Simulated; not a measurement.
# C2H8B2F2: one molecule under many settings

Aim: run C2H8B2F2 under a spread of inputs, and see what each costs and gives.

Computed with an electronic-structure code, Gaussian basis. Level: the settings change from run to run.

**1. The relaxed structure**

An earlier PBE0-D4 in a triple-zeta def2 set relaxation fixed the geometry.

14 atoms, charge 0, spin multiplicity 1.

Atoms are counted from 1 here; the program's logs count them from 0.

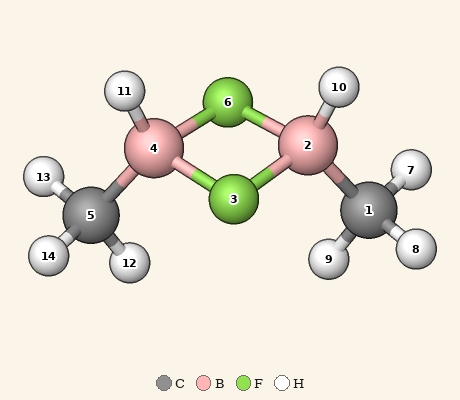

The structure; carbon grey, boron pink, fluorine green, hydrogen white; atoms are numbered from 1 in the order of the file.

As a file:

```xyz
14
charge 0, multiplicity 1
C    -1.4904    1.3354   -0.6257
B    -0.8279    0.7880    0.6739
F     0.7219    0.8202    0.5979
B     0.8249   -0.7209    0.7486
C     1.4928   -1.3880   -0.4909
F    -0.7246   -0.7605    0.6694
H    -2.5643    1.1271   -0.6198
H    -1.3808    2.4225   -0.6777
H    -1.0651    0.9060   -1.5366
H    -1.1539    1.1360    1.7688
H     1.1462   -0.9642    1.8727
H     1.0714   -1.0465   -1.4399
H     1.3832   -2.4753   -0.4407
H     2.5666   -1.1799   -0.5000
```

**2. B3LYP5/cc-pVTZ**

The input, in.yaml:

```yaml
crystal:
  periodic: [false, false, false]
  atoms:
    - {symbol: C, position_ang: [-1.490381, 1.335354, -0.625704]}
    - {symbol: B, position_ang: [-0.827926, 0.787973, 0.673869]}
    - {symbol: F, position_ang: [0.721877, 0.820248, 0.597910]}
    - {symbol: B, position_ang: [0.824887, -0.720880, 0.748572]}
    - {symbol: C, position_ang: [1.492760, -1.388035, -0.490870]}
    - {symbol: F, position_ang: [-0.724585, -0.760478, 0.669418]}
    - {symbol: H, position_ang: [-2.564260, 1.127112, -0.619758]}
    - {symbol: H, position_ang: [-1.380793, 2.422494, -0.677710]}
    - {symbol: H, position_ang: [-1.065114, 0.906022, -1.536563]}
    - {symbol: H, position_ang: [-1.153909, 1.135961, 1.768757]}
    - {symbol: H, position_ang: [1.146171, -0.964156, 1.872732]}
    - {symbol: H, position_ang: [1.071415, -1.046491, -1.439900]}
    - {symbol: H, position_ang: [1.383244, -2.475269, -0.440735]}
    - {symbol: H, position_ang: [2.566633, -1.179877, -0.500018]}
basis:
  gaussian: {orbitals: cc-pVTZ}
hamiltonian: {xc: {name: B3LYP5}}
```

Run with:

```
> dft run in.yaml --threads 2 --pin off --events-out ev --progress --plain --max-ram 22528MiB --backend cuda --devices 0, --max-vram 18GiB
```

What it wrote:

```text
Functional definition: B3LYP5
  name "B3LYP5"
  cite "Stephens, Devlin, Chabalowski & Frisch, J. Phys. Chem. 98, 11623 (1994) doi:10.1021/j100096a001"
  cite "Becke, Phys. Rev. A 38, 3098 (1988) doi:10.1103/PhysRevA.38.3098"
  cite "Lee, Yang & Parr, Phys. Rev. B 37, 785 (1988) doi:10.1103/PhysRevB.37.785"
  cite "Vosko, Wilk & Nusair, Can. J. Phys. 58, 1200 (1980) doi:10.1139/p80-159"
  parameter a0 = 0.2
  parameter ax = 0.72
  parameter ac = 0.81
  exchange = (1 - a0 - ax)*slater_x + ax*b88_x + a0*exact_x
  correlation = (1 - ac)*vwn5_c + ac*lyp_c
1524 factors; their error is unknown
mean field evaluation 1: about -8981.3139 eV, gradient 7.4e1 eV
mean field evaluation 2: about -8977.8212 eV, gradient 7.8e1 eV
mean field evaluation 4: about -8992.7285 eV, gradient 1.1e0 eV
mean field evaluation 8: about -8992.7286 eV, gradient 2.1e-2 eV
mean field evaluation 16: about -8992.7054 eV, gradient 7.2e-5 eV
mean field -8992.70542767 eV, -330.4758289923 hartree, gradient 7.2e-5 eV, S^2 0.000000; 0 other end points of the search recorded, 0 dependent functions left out
reference -8992.70571510 eV, -330.4758395552 hartree; 24, 24 occupied and 268, 268 virtual orbitals, 1524 factors
Total energy: -8992.70571510 eV, -330.4758395552 hartree
```

It took 2.7 s on 1 × H100 (card shared with other runs) with 2 threads of AMD EPYC 7R13, shared host; peak host memory 0.86 GiB.

**3. SVWN5/cc-pVTZ**

Set apart from the defaults: atoms shaken by 0.08 Å, density fitting with cc-pVTZ-jkfit.

The input, in.yaml:

```yaml
crystal:
  periodic: [false, false, false]
  atoms:
    - {symbol: C, position_ang: [-1.568470, 1.424320, -0.651218]}
    - {symbol: B, position_ang: [-0.880428, 0.838848, 0.793886]}
    - {symbol: F, position_ang: [0.860944, 0.835581, 0.568107]}
    - {symbol: B, position_ang: [0.542360, -0.641542, 0.691030]}
    - {symbol: C, position_ang: [1.590510, -1.474166, -0.459357]}
    - {symbol: F, position_ang: [-0.746183, -0.719507, 0.716169]}
    - {symbol: H, position_ang: [-2.535279, 1.004497, -0.581868]}
    - {symbol: H, position_ang: [-1.413406, 2.510553, -0.698363]}
    - {symbol: H, position_ang: [-1.103061, 0.950207, -1.346659]}
    - {symbol: H, position_ang: [-1.092768, 1.183725, 1.769101]}
    - {symbol: H, position_ang: [1.099452, -1.067197, 1.940493]}
    - {symbol: H, position_ang: [0.973707, -1.083549, -1.394707]}
    - {symbol: H, position_ang: [1.430485, -2.409608, -0.514434]}
    - {symbol: H, position_ang: [2.535274, -1.135296, -0.507266]}
basis:
  gaussian: {orbitals: cc-pVTZ, fitting: {mean_field: cc-pVTZ-jkfit}}
hamiltonian: {xc: {name: SVWN5}}
output: {forces: true}
```

The command is unchanged.

What it wrote, shortened:

```text
Functional definition: SVWN5
  name "SVWN5"
  cite "Dirac, Proc. Camb. Phil. Soc. 26, 376 (1930) doi:10.1017/S0305004100016108"
  cite "Slater, Phys. Rev. 81, 385 (1951) doi:10.1103/PhysRev.81.385"
  cite "Vosko, Wilk & Nusair, Can. J. Phys. 58, 1200 (1980) doi:10.1139/p80-159"
[...]
714 factors; integrals over basis functions are off by at most 8.2e-1 eV
[...]
mean field -8922.10750111 eV, -327.8814030440 hartree, gradient 4.4e-5 eV, S^2 0.000000; 0 other end points of the search recorded, 0 dependent functions left out
[...]
reference -8922.10754196 eV, -327.8814045455 hartree; 24, 24 occupied and 268, 268 virtual orbitals, 714 factors
Total energy: -8922.10754196 eV, -327.8814045455 hartree
Atom 0 at    -1.568470     1.424320    -0.651218 Å, force     0.143911     1.560322     7.411416 eV/Å
[...]
Atom 4 at     1.590510    -1.474166    -0.459357 Å, force    -7.010734     8.017428    -0.343509 eV/Å
Atom 5 at    -0.746183    -0.719507     0.716169 Å, force    -5.746730     0.519381    -0.654898 eV/Å
Atom 6 at    -2.535279     1.004497    -0.581868 Å, force    -1.862920     0.185582    -0.123073 eV/Å
Atom 7 at    -1.413406     2.510553    -0.698363 Å, force    -0.555131    -0.102628    -0.040507 eV/Å
Atom 8 at    -1.103061     0.950207    -1.346659 Å, force     3.224506    -2.922258    -5.037884 eV/Å
Atom 9 at    -1.092768     1.183725     1.769101 Å, force    -0.772701     1.200277     4.433295 eV/Å
Atom 10 at     1.099452    -1.067197     1.940493 Å, force    -1.378841     1.078401    -1.796590 eV/Å
Atom 11 at     0.973707    -1.083549    -1.394707 Å, force     1.479175    -0.534984     0.739501 eV/Å
Atom 12 at     1.430485    -2.409608    -0.514434 Å, force    -0.774934    -7.263880     0.051535 eV/Å
Atom 13 at     2.535274    -1.135296    -0.507266 Å, force     3.474918     1.271142     0.076206 eV/Å
Dipole moment:    -0.520573     0.223601    -0.150396 e Å
```

Run time: 2.5 s. Hardware: 1 × H100 (card shared with other runs) with 2 threads of AMD EPYC 7R13, shared host; peak host memory 0.79 GiB.

Largest force 12.335 eV/Å, dipole 2.82 D.

**4. HSE06/def2-mTZVPP**

Options: high accuracy.

The input, in.yaml:

```yaml
crystal:
  periodic: [false, false, false]
  atoms:
    - {symbol: C, position_ang: [-1.490381, 1.335354, -0.625704]}
    - {symbol: B, position_ang: [-0.827926, 0.787973, 0.673869]}
    - {symbol: F, position_ang: [0.721877, 0.820248, 0.597910]}
    - {symbol: B, position_ang: [0.824887, -0.720880, 0.748572]}
    - {symbol: C, position_ang: [1.492760, -1.388035, -0.490870]}
    - {symbol: F, position_ang: [-0.724585, -0.760478, 0.669418]}
    - {symbol: H, position_ang: [-2.564260, 1.127112, -0.619758]}
    - {symbol: H, position_ang: [-1.380793, 2.422494, -0.677710]}
    - {symbol: H, position_ang: [-1.065114, 0.906022, -1.536563]}
    - {symbol: H, position_ang: [-1.153909, 1.135961, 1.768757]}
    - {symbol: H, position_ang: [1.146171, -0.964156, 1.872732]}
    - {symbol: H, position_ang: [1.071415, -1.046491, -1.439900]}
    - {symbol: H, position_ang: [1.383244, -2.475269, -0.440735]}
    - {symbol: H, position_ang: [2.566633, -1.179877, -0.500018]}
basis:
  gaussian: {orbitals: def2-mTZVPP}
hamiltonian: {xc: {name: HSE06}}
accuracy: high
output: {forces: true}
```

Run with:

```
> dft run in.yaml --threads 2 --pin off --events-out ev --progress --plain --max-ram 22528MiB --backend cpu
```

What it wrote, shortened:

```text
Functional definition: HSE06
  name "HSE06"
  cite "Heyd, Scuseria & Ernzerhof, J. Chem. Phys. 118, 8207 (2003) doi:10.1063/1.1564060"
  cite "Krukau, Vydrov, Izmaylov & Scuseria, J. Chem. Phys. 125, 224106 (2006) doi:10.1063/1.2404663"
  cite "Heyd & Scuseria, J. Chem. Phys. 120, 7274 (2004) doi:10.1063/1.1668634"
  cite "Ernzerhof & Perdew, J. Chem. Phys. 109, 3313 (1998) doi:10.1063/1.476928"
  cite "Perdew, Burke & Ernzerhof, Phys. Rev. Lett. 77, 3865 (1996) doi:10.1103/PhysRevLett.77.3865"
  parent pbe
[...]
  # The whole range is PBE's own exchange, as in plane waves. The composition of these papers is wPBEh.
[...]
3735 factors; integrals over basis functions are off by at most 2.5e-8 eV
123 factors; integrals over basis functions are off by at most 1.7e-9 eV
[...]
Atom 4 at     1.492760    -1.388035    -0.490870 Å, force    -0.011459     0.011849     0.014978 eV/Å
Atom 5 at    -0.724585    -0.760478     0.669418 Å, force    -0.025327    -0.027483     0.001055 eV/Å
Atom 6 at    -2.564260     1.127112    -0.619758 Å, force    -0.033864    -0.000478    -0.006155 eV/Å
Atom 7 at    -1.380793     2.422494    -0.677710 Å, force    -0.002531     0.033398    -0.007469 eV/Å
Atom 8 at    -1.065114     0.906022    -1.536563 Å, force     0.004663    -0.005405    -0.024748 eV/Å
Atom 9 at    -1.153909     1.135961     1.768757 Å, force     0.004847    -0.005828    -0.019382 eV/Å
Atom 10 at     1.146171    -0.964156     1.872732 Å, force    -0.004835     0.003915    -0.019874 eV/Å
Atom 11 at     1.071415    -1.046491    -1.439900 Å, force    -0.004561     0.003043    -0.025171 eV/Å
Atom 12 at     1.383244    -2.475269    -0.440735 Å, force     0.002556    -0.033989    -0.004308 eV/Å
Atom 13 at     2.566633    -1.179877    -0.500018 Å, force     0.033885    -0.000092    -0.006012 eV/Å
Dipole moment:     0.000338    -0.007604    -0.161236 e Å
```

It took 18 s on 2 threads of AMD EPYC 7R13, shared host; peak memory 0.99 GiB.

Largest force 0.095 eV/Å, dipole 0.78 D.

**5. RPBE/def2-SVP**

in.yaml, as its differences from that of step 4:

```diff
@@ -18,5 +18,3 @@
 basis:
-  gaussian: {orbitals: def2-mTZVPP}
-hamiltonian: {xc: {name: HSE06}}
-accuracy: high
-output: {forces: true}
+  gaussian: {orbitals: def2-SVP}
+hamiltonian: {xc: {name: RPBE}}
```

Same command.

What it wrote:

```text
Functional definition: RPBE
  name "RPBE"
  cite "Hammer, Hansen & Nørskov, Phys. Rev. B 59, 7413 (1999) doi:10.1103/PhysRevB.59.7413"
  cite "Perdew, Burke & Ernzerhof, Phys. Rev. Lett. 77, 3865 (1996) doi:10.1103/PhysRevLett.77.3865"
  parameter kappa = 0.804
  parameter beta = 0.06672455060314922
  exchange = rpbe_x(kappa = kappa, mu = beta*pi^2/3)
  correlation = pbe_c(beta = beta)
1384 factors; their error is unknown
mean field evaluation 1: about -8974.5215 eV, gradient 6.9e1 eV
mean field evaluation 2: about -8964.5174 eV, gradient 8.7e1 eV
mean field evaluation 4: about -8986.2245 eV, gradient 4.4e0 eV
mean field evaluation 8: about -8986.2497 eV, gradient 2.9e-2 eV
mean field evaluation 16: about -8986.1955 eV, gradient 6.7e-5 eV
mean field -8986.19551484 eV, -330.2365941085 hartree, gradient 6.7e-5 eV, S^2 0.000000; 0 other end points of the search recorded, 0 dependent functions left out
reference -8986.19555316 eV, -330.2365955163 hartree; 24, 24 occupied and 100, 100 virtual orbitals, 1384 factors
Total energy: -8986.19555316 eV, -330.2365955163 hartree
```

Wall time 1.8 s (2 threads of AMD EPYC 7R13, shared host).

**6. B97/def2-mTZVPP**

Options: coordinates scaled by 1.05, a grid of angular degree 23.

The input, in.yaml:

```yaml
crystal:
  periodic: [false, false, false]
  atoms:
    - {symbol: C, position_ang: [-1.564900, 1.402122, -0.656989]}
    - {symbol: B, position_ang: [-0.869322, 0.827371, 0.707563]}
    - {symbol: F, position_ang: [0.757971, 0.861260, 0.627805]}
    - {symbol: B, position_ang: [0.866131, -0.756924, 0.786000]}
    - {symbol: C, position_ang: [1.567398, -1.457437, -0.515413]}
    - {symbol: F, position_ang: [-0.760814, -0.798502, 0.702889]}
    - {symbol: H, position_ang: [-2.692473, 1.183468, -0.650746]}
    - {symbol: H, position_ang: [-1.449832, 2.543619, -0.711595]}
    - {symbol: H, position_ang: [-1.118369, 0.951323, -1.613391]}
    - {symbol: H, position_ang: [-1.211605, 1.192759, 1.857195]}
    - {symbol: H, position_ang: [1.203480, -1.012363, 1.966368]}
    - {symbol: H, position_ang: [1.124986, -1.098816, -1.511895]}
    - {symbol: H, position_ang: [1.452406, -2.599032, -0.462772]}
    - {symbol: H, position_ang: [2.694965, -1.238870, -0.525019]}
basis:
  gaussian: {orbitals: def2-mTZVPP, final_grid: {core_spheres: 8, valence_spheres: 7, degree: 23}}
hamiltonian: {xc: {name: B97}}
```

Launched as before.

What it wrote, shortened:

```text
Functional definition: B97
  name "B97"
  cite "Becke, J. Chem. Phys. 107, 8554 (1997) doi:10.1063/1.475007"
[...]
      + integral(e_c_pw_opposite_spin*poly(b97_u_opposite, cos0, cos1, cos2))
1484 factors; their error is unknown
[...]
mean field -8993.62680643 eV, -330.5096890371 hartree, gradient 5.6e-6 eV, S^2 0.000000; 0 other end points of the search recorded, 0 dependent functions left out
reference -8993.62683483 eV, -330.5096900808 hartree; 24, 24 occupied and 140, 140 virtual orbitals, 1484 factors
Total energy: -8993.62683483 eV, -330.5096900808 hartree
```

Run time: 2.4 s. Hardware: 2 threads of AMD EPYC 7R13, shared host.

(Part 1 of 2 ends here.)
